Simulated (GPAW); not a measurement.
# MoS3 (model structure): convergence and level of theory in optics, part 2 of 2

Settings are changed, step by step, from a base run on MoS3 (model structure). The structure is a model built here, which may or may not match a known phase. It was built so: All O replaced by S and W replaced by Mo in the Pm-3m structure of WO3. The cell given below was relaxed beforehand with the unnamed code.

GPAW 26.7.0; DFT, PBE, plane-wave PAW (GPAW data sets), scalar-relativistic, RPA, optical limit.

So far. Step 2 (Ground state): There are states at the Fermi level within the smearing, so the occupations stay smeared and the carriers get a Drude term. Step 5 (Fewer bands): The most distinct maxima of the Im ε (base run) lie at 0.68 and 1.21 eV, the highest at 1.21 eV.

## 7. ALDA kernel

ALDA on top of RPA lets exchange and correlation respond too.

This step: DFT, PBE, plane-wave PAW (GPAW data sets), scalar-relativistic, linear-response TDDFT with the ALDA kernel, optical limit (GPAW 26.7.0).

Contents of df.py:

```python
from gpaw.response.df import DielectricFunction

df = DielectricFunction('full.gpw', frequencies={'type': 'nonlinear', 'domega0': 0.03, 'omega2': 8},
                        ecut=30,
                        eta=0.05,
                        nbands=36,
                        rate=0.03,
                        txt='df.txt')
for direction in ['x']:
    df.get_dielectric_function(xc='ALDA', direction=direction, filename=f'df_{direction}.csv')
```

The run is started by

```console
> OMP_NUM_THREADS=1 python df.py
```

Output:

```text
Using integrator: PointIntegrator
NonLinearFrequencyDescriptor(from 0.000 to 78.754 eV, 518 points)
Nonperiodic BCs:  [False False False]
Using integrator: PointIntegrator
NonLinearFrequencyDescriptor(from 0.000 to 78.754 eV, 518 points)
Nonperiodic BCs:  [False False False]
Using integrator: PointIntegrator

Calculating chi0 body with:
    Ground state adapter containing:
    Number of spins: 1
    Number of kpoints: 512
    Number of irreducible kpoints: 35
    Number of completely occupied states: 13
    Number of partially occupied states: 21

[...]
Integral kind: spectral function wings

Calculating drude chi0 with:
    Number of frequency points:518
    Plasma frequency decay rate: 0.03 eV

    Ground state adapter containing:
    Number of spins: 1
    Number of kpoints: 512
    Number of irreducible kpoints: 35
    Number of completely occupied states: 13
    Number of partially occupied states: 21

Symmetries of q_c:
    Direct symmetries (Uq -> q): 48
    Indirect symmetries (TUq -> q): 0
In total 48 allowed symmetries.

35 groups of equivalent kpoints. 93.1640625% reduction.

Integral kind: intraband
Plasma frequency:
[[3.+0.j 0.+0.j 0.+0.j]
 [0.+0.j 3.+0.j 0.+0.j]
 [0.+0.j 0.+0.j 3.+0.j]]
```

Numbers from this step:

```
centre of weight of the strongest loss peak in the window : 6.546 eV
```

The Im ε has structure finer than the step of the table below, so its rows give means over 0.5 eV, whole bins alone (the curve runs from 0.305 to 13.3 eV). Peaks (eV: height): base run 0.68: 23.1, 1.21: 69.2; ALDA kernel 0.68: 23.3, 1.21: 69.7.

The runs together. The Im ε by photon energy; means over each step:

```
photon energy (eV)  base run  ALDA kernel
               1.0      28.9         29.4
               1.5      26.2         26.2
               2.0      4.90         4.89
               2.5      2.13         2.17
               3.0      4.51         4.54
               3.5      4.45         4.37
               4.0      6.12         6.05
               4.5      4.42         4.22
               5.0      3.88         3.75
               5.5      2.70         2.62
               6.0      2.82         2.73
               6.5      1.23         1.22
               7.0      1.27         1.24
               7.5      1.46         1.38
               8.0      1.45         1.46
               8.5      2.32         2.34
               9.0      2.26         2.30
               9.5      2.57         2.87
              10.0      2.15         2.37
              10.5      1.80         2.15
              11.0      1.80         2.23
              11.5      1.55         1.76
              12.0      1.19         1.56
              12.5      1.00         1.48
              13.0      1.03         1.48
```

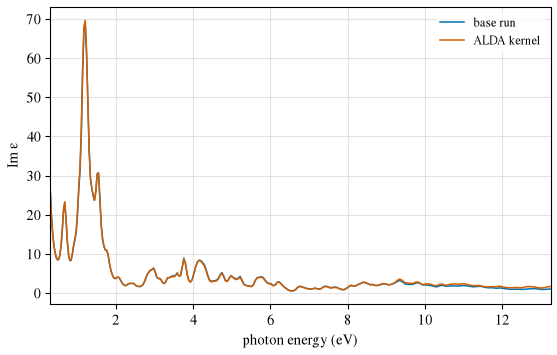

Im ε against photon energy.

## 8. Tetrahedron sum

Another way to do the sum over the zone.

This step: DFT, PBE, plane-wave PAW (GPAW data sets), scalar-relativistic, RPA, optical limit (GPAW 26.7.0).

Edit df.py of step 7 so:

```diff
@@ -6,2 +6,3 @@
                         nbands=36,
+                        integrationmode='tetrahedron integration',
                         rate=0.03,
@@ -9,2 +10,2 @@
 for direction in ['x']:
-    df.get_dielectric_function(xc='ALDA', direction=direction, filename=f'df_{direction}.csv')
+    df.get_dielectric_function(xc='RPA', direction=direction, filename=f'df_{direction}.csv')
```

The run is started by

```console
> OMP_NUM_THREADS=1 python df.py
```

Output:

```text
Using integrator: TetrahedronIntegrator
NonLinearFrequencyDescriptor(from 0.000 to 78.754 eV, 518 points)
Nonperiodic BCs:  [False False False]
Using integrator: TetrahedronIntegrator
NonLinearFrequencyDescriptor(from 0.000 to 78.754 eV, 518 points)
Nonperiodic BCs:  [False False False]
Using integrator: TetrahedronIntegrator

Calculating chi0 body with:
    Ground state adapter containing:
    Number of spins: 1
    Number of kpoints: 512
    Number of irreducible kpoints: 35
    Number of completely occupied states: 13
    Number of partially occupied states: 21

[...]
In total 48 allowed symmetries.

35 groups of equivalent kpoints. 93.1640625% reduction.

Calculating drude chi0 with:
    Number of frequency points:518
    Plasma frequency decay rate: 0.03 eV

    Ground state adapter containing:
    Number of spins: 1
    Number of kpoints: 512
    Number of irreducible kpoints: 35
    Number of completely occupied states: 13
    Number of partially occupied states: 21

Symmetries of q_c:
    Direct symmetries (Uq -> q): 48
    Indirect symmetries (TUq -> q): 0
In total 48 allowed symmetries.

35 groups of equivalent kpoints. 93.1640625% reduction.

Plasma frequency:
[[3.98+0.j 0.  +0.j 0.  +0.j]
 [0.  +0.j 3.98+0.j 0.  +0.j]
 [0.  +0.j 0.  +0.j 3.98+0.j]]
```

The tetrahedron sum gives smoother curves; where it departs from the point sum, at least one of the two isn't converged on this mesh.

The Im ε has structure finer than the step of the table below, so its rows give means over 0.5 eV, whole bins alone (the curve runs from 0.305 to 13.3 eV). Peaks (eV: height): base run 0.68: 23.1, 1.21: 69.2; tetrahedron sum 1.25: 51.3.

The runs together. The Im ε by photon energy; means over each step:

```
photon energy (eV)  base run  tetrahedron sum
               1.0      28.9             25.6
               1.5      26.2             32.2
               2.0      4.90             9.20
               2.5      2.13             3.40
               3.0      4.51             3.07
               3.5      4.45             3.51
               4.0      6.12             5.00
               4.5      4.42             5.55
               5.0      3.88             4.69
               5.5      2.70             3.18
               6.0      2.82             2.13
               6.5      1.23             1.75
               7.0      1.27             1.49
               7.5      1.46             1.54
               8.0      1.45             1.92
               8.5      2.32             2.07
               9.0      2.26             2.45
               9.5      2.57             2.46
              10.0      2.15             2.19
              10.5      1.80             1.96
              11.0      1.80             1.81
              11.5      1.55             1.46
              12.0      1.19             1.21
              12.5      1.00             1.04
              13.0      1.03             1.06
```

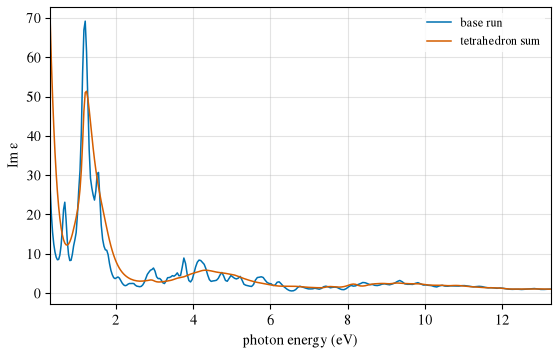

Im ε, plotted against photon energy.

## 9. What came out

The carriers' damping of 0.03 eV is typed, not computed; it shapes the response at the lowest energies. The run has no spin polarisation; magnetic order or correlation, untested here, could change the spectrum. The curves end at 13 eV, about where the summed bands run out. In this version of GPAW the matrix elements of the optical limit are incomplete, which can lower ε − 1 by up to a tenth where first-row anions or d states rule, and shift it by more in d metals. GPAW's carrier term has the form −ωp²/(ω + i·rate)², which damps like twice the rate and fails at low energy, so the curves leave the lowest energies out. In the base run the sum runs over mesh points 0.17 Å⁻¹ apart with no interpolation, so peaks are partly noise of the mesh, and the Drude plasma energy, a sum over the Fermi surface, isn't converged.

[Machine, clock and banner lines and Python warnings are left out of the logs.]

[Logs are printed without paths, hosts, clocks, repeated set-up lines and the standing remarks that a program may print on its own settings, such as how far it seeks lower states.]

[Hosts, paths, dates, database ids (printed as entryN), source tags and the programs' standing remarks are cut or masked in the printed files.]
